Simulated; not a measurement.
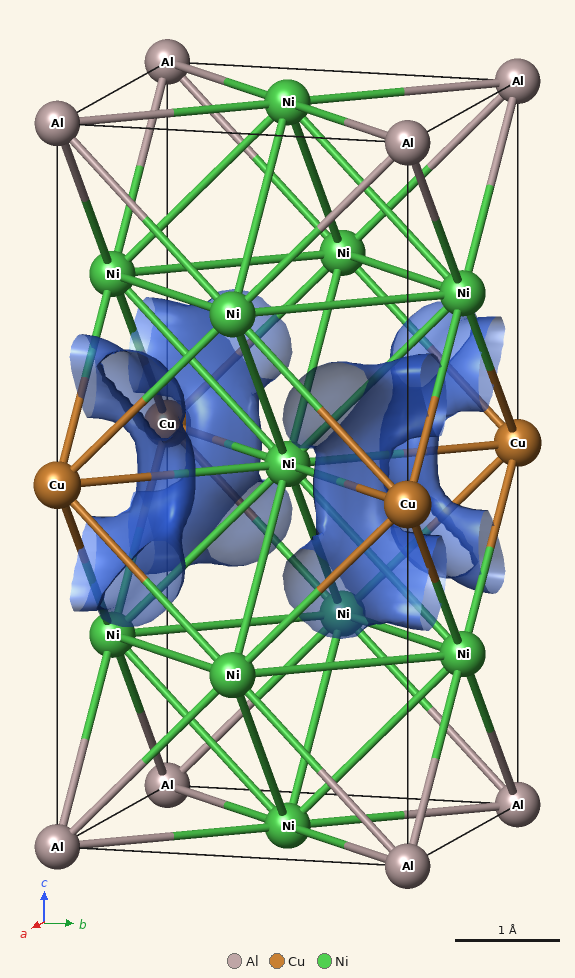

*AlCuNi6. Density of the crystal less the densities of its Cu sublattice and of the rest (Al and Ni), each computed alone with the atoms in place (the rest with spin, the Cu sublattice with): blue surfaces at +0.03, none at −0.03 e/Å³, in the conventional cell seen slightly off an axis (the regions close to the nuclei are left out). Cores are masked to 0.8 Å (Al), 0.9 Å (Cu) and 0.8 Å (Ni).*

Space group P4/mmm; the calculation finds a residual pressure of about −7 GPa at this fixed cell; spin-polarised. Net moment 2.2 μB in the 8-atom cell of the calculation; other magnetic orders weren't tried. The cell comes from a database of computed structures, not from a measurement.

The calculation used DFT PBEsol, scalar-relativistic, plane waves, PAW.

In a PAW calculation such maps are meaningful between the atoms, not at the nuclei.

> What does the difference density show?

Over the whole cell, outside the masked cores, the largest gain, 0.05 e/Å³, lies 1.2 Å from a nickel nucleus and 1.3 Å from a copper one, and the largest loss lies at the edge of the masked core of Ni.
- About 0.5 e is rearranged for each Cu atom.
- By Bader's partition Cu carries +0.03 e, so little net charge passes. Among metals such charges hang on how the charge between the atoms is shared out.

> How much energy binds the Cu sublattice to the rest, with both frozen?

E(crystal) − E(Cu sublattice) − E(rest) is −5.3 eV for each Cu atom (negative: bound). The references are the frozen sublattices, not the elements, so this isn't a formation energy.

Cost: 3 timed runs behind this needed 17 s to 3.8 min of wall time each, on 2 threads of Arm Neoverse N1. Launch command: `dft run input.yaml --threads 2 --pin off --max-ram 4096MiB --backend cpu --events-out ev --progress --plain --runs-dir out`. The hosts were shared with other jobs. The program was a development build.
